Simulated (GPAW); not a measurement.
# GeS (Pnma): changed settings of a GW run in GPAW

Aim: change inputs of a GW run on GeS (Pnma) and see what moves.

Program: GPAW 26.7.0. Level of theory: PBE and many-body steps on it, plane waves. Results are calculated unless marked as measured.

## (1) The starting structure

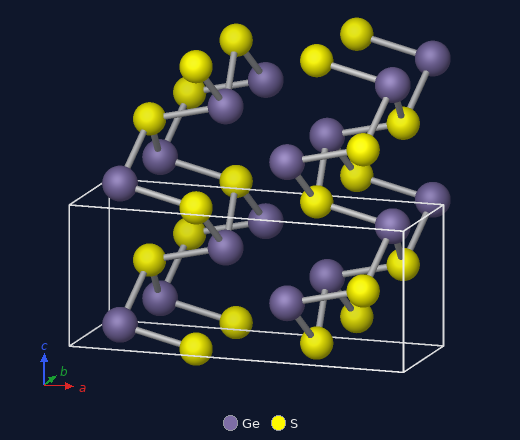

The starting structure, seen slightly off an axis (germanium purple, sulfur yellow). 1×2×2 cells are drawn. Some periodic images of atoms are drawn too.

As a file:

```cif
data_structure
_symmetry_space_group_name_H-M 'Pnma'
_symmetry_Int_Tables_number 62
_cell_length_a 10.4810
_cell_length_b 3.6460
_cell_length_c 4.2990
_cell_angle_alpha 90.000
_cell_angle_beta 90.000
_cell_angle_gamma 90.000
_cell_volume 164.28
loop_
_atom_site_label
_atom_site_type_symbol
_atom_site_symmetry_multiplicity
_atom_site_Wyckoff_symbol
_atom_site_fract_x
_atom_site_fract_y
_atom_site_fract_z
_atom_site_occupancy
Ge1 Ge 4 c 0.12210 0.25000 0.12770 1
S1 S 4 c 0.84950 0.25000 0.50230 1
```

The cell and positions come from the Crystallography Open Database and are kept as given unless a step says otherwise.

## (2) Base

This step: GPAW 26.7.0; G0W0 on PBE, plane waves, PAW.

G0W0 replaces the xc potential by the self-energy, built once from these orbitals. Only a window of levels is corrected, while the sums run over the empty bands that the input names.

run.py

```python
import json
import numpy as np
from gpaw.mpi import world
from gpaw.response.g0w0 import G0W0

gw = G0W0('full.gpw',
    filename='gw',
    kpts=[0],
    bands=(18, 22),
    ecut=30,
    nbands=61,
    integrate_gamma='WS',
    ppa=True)
gw.calculate()
res = {mode: {k: v for k, v in r.items() if k != 'sigma_eskwn'}
       for mode, r in gw.all_results.items()}

if world.rank == 0:
    with open('result.json', 'w') as f:
        json.dump(res, f, default=lambda x: x.tolist())
```

On the command line:

```bash
$ mpirun -n 4 gpaw python run.py
```

Numbers of over 12 decimals in the logs are rounded to 6 here.

What it wrote:

```text
Using integrator: PointIntegrator
FrequencyGridDescriptor(from 0.000+0.000j to 0.000+27.211j eV, 2 points)
Nonperiodic BCs:  [False False False]
Using integrator: PointIntegrator
FrequencyGridDescriptor(from 0.000+0.000j to 0.000+27.211j eV, 2 points)
Nonperiodic BCs:  [False False False]
  ___  _ _ _
 |   || | | |
 | | || | | |
 |__ ||_____|
 |___|

BZ k-points: Symmetries present (total): 2

  [... matrices ...]
32 k-points: 2 x 4 x 4 Monkhorst-Pack grid + [1/4,1/8,1/8]
20 k-points in the irreducible part of the Brillouin zone
       k-points in crystal coordinates                weights
   0:     0.00000000    0.00000000    0.00000000          1/32
   1:     0.00000000    0.00000000    0.25000000          2/32
   2:     0.00000000    0.00000000    0.50000000          1/32
   3:     0.00000000    0.25000000   -0.25000000          2/32
   4:     0.00000000    0.25000000    0.00000000          2/32
   5:     0.00000000    0.25000000    0.25000000          2/32
   6:     0.00000000    0.25000000    0.50000000          2/32
   7:     0.00000000    0.50000000    0.00000000          1/32
   8:     0.00000000    0.50000000    0.25000000          2/32
   9:     0.00000000    0.50000000    0.50000000          1/32
          ...
  19:     0.50000000    0.50000000    0.50000000          1/32

Distributing spins, k-points and bands (1 x 1 x 4) over 4 processes
Number of blocks: 1

Quasi particle states:
k-points (IBZ indices): [0]
Band range: (18, 22)
  [... matrices ...]
Computational parameters:
Plane wave cut-off: 30 eV
Number of bands: 61
Coulomb cutoff: None
Broadening: 0.1 eV

fxc modes: GW
Kernel: RPA
Using Godby-Needs plasmon-pole approximation:
  Fitting energy: i*E0, E0 = 1.000 Hartree
Summing all q:

Calculating screened Coulomb potential
No Coulomb truncation
FrequencyGridDescriptor(from 0.000+0.000j to 0.000+27.211j eV, 2 points)
Removing empty qpoint cache files...

Calculating chi0 body with:
    Ground state adapter containing:
    Number of spins: 1
    Number of kpoints: 32
    Number of irreducible kpoints: 20
    Number of completely occupied states: 20
    Number of partially occupied states: 20
    Occupied states memory: 7.119140625 M / cpu

    Linear response parametrization:
    q_c: [0.0, 0.0, 0.0]
    Number of frequency points: 2
    Planewave cutoff: 30.0
    Number of bands: 61
    Number of planewaves: 57
    Broadening (eta): 1e-06
    comm.size: 4
    kncomm.size: 4
    blockcomm.size: 1

    Memory estimate of potentially large arrays:
        chi0_wGG: 0.099152 M / cpu
Integrating chi0 body.

Symmetries of q_c:
    Direct symmetries (Uq -> q): 2
    Indirect symmetries (TUq -> q): 0
In total 2 allowed symmetries.

  [... matrices ...]
20 groups of equivalent kpoints. 37.5% reduction.

Integral kind: response function
Integrating chi0 head and wings.

Symmetries of q_c:
    Direct symmetries (Uq -> q): 2
    Indirect symmetries (TUq -> q): 0
In total 2 allowed symmetries.

  [... matrices ...]
20 groups of equivalent kpoints. 37.5% reduction.

Integral kind: response function wings

Calculating chi0 body with:
    Ground state adapter containing:
    Number of spins: 1
    Number of kpoints: 32
    Number of irreducible kpoints: 20
    Number of completely occupied states: 20
    Number of partially occupied states: 20
    Occupied states memory: 7.119140625 M / cpu

    Linear response parametrization:
[... the further q-points ...]

Results:
f:      Occupation numbers
eps:     KS-eigenvalues [eV]
vxc:     KS vxc [eV]
exx:     Exact exchange [eV]
sigma:   Self-energies [eV]
dsigma:  Self-energy derivatives
Z:       Renormalization factors
qp:      QP-energies [eV]

k-point 0 (0): (0.000, 0.000, 0.000)                GW
band       f     eps     vxc     exx   sigma  dsigma       Z      qp
                                                                   GW
  18   1.000   4.963 -14.494 -16.604   2.653  -0.279   0.782   5.387
  19   1.000   5.807 -15.448 -16.905   2.271  -0.269   0.788   6.449
  20   0.000   6.920 -12.163  -8.536  -2.458  -0.242   0.805   7.860
  21   0.000   8.364 -11.892  -7.741  -2.924  -0.245   0.803   9.350
```

The job ended after 67 s (4 MPI ranks of Arm Neoverse V1, shared host; peak memory 1.8 GiB; 4.4 min of CPU time).

This step gave:

```
G0W0 gap on the points computed              : 1.412 eV
least direct G0W0 gap on the computed points : 1.412 eV
Z at the valence top                         : 0.7882
Z at the conduction bottom                   : 0.8051
starting gap on the mesh                     : 1.112 eV
k of the valence top                         : 0, 0, 0
k of the conduction bottom                   : 0, 0, 0
```

The gap on the mesh goes from 1.11 eV to 1.41 eV, a correction of +0.30 eV.

## (3) Fewer bands

run.py, as its differences from that of step 2:

```diff
@@ -9,4 +9,4 @@
     bands=(18, 22),
-    ecut=30,
-    nbands=61,
+    ecut=40,
+    nbands=40,
     integrate_gamma='WS',
```

On the command line:

```bash
$ mpirun -n 4 gpaw python run.py
```

What it wrote:

```text
Using integrator: PointIntegrator
FrequencyGridDescriptor(from 0.000+0.000j to 0.000+27.211j eV, 2 points)
Nonperiodic BCs:  [False False False]
Using integrator: PointIntegrator
FrequencyGridDescriptor(from 0.000+0.000j to 0.000+27.211j eV, 2 points)
Nonperiodic BCs:  [False False False]
  ___  _ _ _
 |   || | | |
 | | || | | |
 |__ ||_____|
 |___|

BZ k-points: Symmetries present (total): 2

  [... matrices ...]
32 k-points: 2 x 4 x 4 Monkhorst-Pack grid + [1/4,1/8,1/8]
20 k-points in the irreducible part of the Brillouin zone
       k-points in crystal coordinates                weights
   0:     0.00000000    0.00000000    0.00000000          1/32
   1:     0.00000000    0.00000000    0.25000000          2/32
   2:     0.00000000    0.00000000    0.50000000          1/32
[...]
9:     0.00000000    0.50000000    0.50000000          1/32
          ...
  19:     0.50000000    0.50000000    0.50000000          1/32

Distributing spins, k-points and bands (1 x 1 x 4) over 4 processes
Number of blocks: 1

Quasi particle states:
k-points (IBZ indices): [0]
Band range: (18, 22)
  [... matrices ...]
Computational parameters:
Plane wave cut-off: 40 eV
Number of bands: 40
Coulomb cutoff: None
Broadening: 0.1 eV

fxc modes: GW
Kernel: RPA
Using Godby-Needs plasmon-pole approximation:
  Fitting energy: i*E0, E0 = 1.000 Hartree
Summing all q:

Calculating screened Coulomb potential
No Coulomb truncation
FrequencyGridDescriptor(from 0.000+0.000j to 0.000+27.211j eV, 2 points)
Removing empty qpoint cache files...

Calculating chi0 body with:
    Ground state adapter containing:
    Number of spins: 1
    Number of kpoints: 32
    Number of irreducible kpoints: 20
    Number of completely occupied states: 20
    Number of partially occupied states: 20
    Occupied states memory: 7.119140625 M / cpu

    Linear response parametrization:
    q_c: [0.0, 0.0, 0.0]
    Number of frequency points: 2
    Planewave cutoff: 40.0
    Number of bands: 40
    Number of planewaves: 85
    Broadening (eta): 1e-06
    comm.size: 4
    kncomm.size: 4
    blockcomm.size: 1

    Memory estimate of potentially large arrays:
        chi0_wGG: 0.220490 M / cpu
Integrating chi0 body.

Symmetries of q_c:
    Direct symmetries (Uq -> q): 2
    Indirect symmetries (TUq -> q): 0
In total 2 allowed symmetries.

  [... matrices ...]
20 groups of equivalent kpoints. 37.5% reduction.

Integral kind: response function
Integrating chi0 head and wings.

Symmetries of q_c:
    Direct symmetries (Uq -> q): 2
    Indirect symmetries (TUq -> q): 0
In total 2 allowed symmetries.

  [... matrices ...]
20 groups of equivalent kpoints. 37.5% reduction.

Integral kind: response function wings

Calculating chi0 body with:
    Ground state adapter containing:
    Number of spins: 1
    Number of kpoints: 32
    Number of irreducible kpoints: 20
    Number of completely occupied states: 20
    Number of partially occupied states: 20
    Occupied states memory: 7.119140625 M / cpu

    Linear response parametrization:
[... the further q-points ...]

Results:
f:      Occupation numbers
eps:     KS-eigenvalues [eV]
vxc:     KS vxc [eV]
exx:     Exact exchange [eV]
sigma:   Self-energies [eV]
dsigma:  Self-energy derivatives
Z:       Renormalization factors
qp:      QP-energies [eV]

k-point 0 (0): (0.000, 0.000, 0.000)                GW
band       f     eps     vxc     exx   sigma  dsigma       Z      qp
                                                                   GW
  18   1.000   4.963 -14.494 -16.604   2.997  -0.286   0.778   5.652
  19   1.000   5.807 -15.448 -16.905   2.618  -0.273   0.785   6.719
  20   0.000   6.920 -12.163  -8.536  -1.942  -0.237   0.809   8.282
  21   0.000   8.364 -11.892  -7.741  -2.359  -0.238   0.808   9.812
```

Wall time 39 s (4 MPI ranks); peak memory 1.8 GiB.

This step gave:

| Quantity | Value |
| --- | --- |
| G0W0 gap on the points computed | 1.562 eV |
| least direct G0W0 gap on the computed points | 1.562 eV |
| Z at the valence top | 0.7855 |
| Z at the conduction bottom | 0.8086 |
| starting gap on the mesh | 1.112 eV |
| k of the valence top | 0, 0, 0 |
| k of the conduction bottom | 0, 0, 0 |

## (4) Point off the mesh

run.py, as its differences from that of step 3:

```diff
@@ -7,6 +7,6 @@
     filename='gw',
-    kpts=[0],
+    kpts=[[0.137, 0.291, 0]],
     bands=(18, 22),
     ecut=40,
-    nbands=40,
+    nbands=94,
     integrate_gamma='WS',
```

On the command line:

```bash
$ mpirun -n 4 gpaw python run.py
```

What it wrote:

```text

--- the script ended with ---
ValueError: Could not find k-point: [0.137, 0.291, 0]
```

The job ended after 12 s (4 MPI ranks; peak memory 0.64 GiB).

The run stopped with an error after 12 s.

The program's words: ValueError: Could not find k-point: [0.137, 0.291, 0]

The fault put into this input: point off the mesh.

## (5) The runs together

Times are wall times on 4 MPI ranks of Arm Neoverse V1, shared host, good to a factor of about two.

```csv
run,mesh,bands,screening cutoff (eV),DFT gap (eV),gap on the mesh (eV),direct (eV),time
base,2×4×4,61,30,1.112,1.412,1.412,67 s
fewer bands,2×4×4,40,40,1.112,1.562,1.562,39 s
```

## (6) What came out

```json
{
  "base": "1.412 eV",
  "fewer bands": "1.562 eV",
  "known limits": "not at the basis limit; no spin-orbit coupling; coarse k mesh"
}
```

In words: Fewer bands: +0.151 eV against base (keys changed: ecut_chi and nbands; the shift is their joint effect). Bands and cutoff are finite, so the gap is not at the basis limit. The miss can reach some tenths of an eV and take either sign; the mesh is an error of its own. These stock PAW sets were not made for GW; the filled d or f shell of Ge lies in the frozen core, which bears on start and correction. In the G0W0 runs levels were corrected at 1 k point alone, so a gap called «on the mesh» is the least over those, and an edge elsewhere would be missed. The 2×4×4 mesh is coarse for this cell, which bears on the long-range parts of exchange and screening. The many-body steps are scalar-relativistic: spin-orbit coupling is not in them.

[Paths, hosts, dates, memory and timing lines, banners, echoed tables and standing remarks are left out of the program output.]

[Logs are printed without paths, hosts, clocks, repeated set-up lines and the standing remarks that a program may print on its own settings, such as how far it seeks lower states.]

[Runs of the session that timed out or met a known fault of the program may be left out.]

[Hosts, paths, dates, database ids (printed as entryN), source tags and the programs' standing remarks are cut or masked in the printed files.]
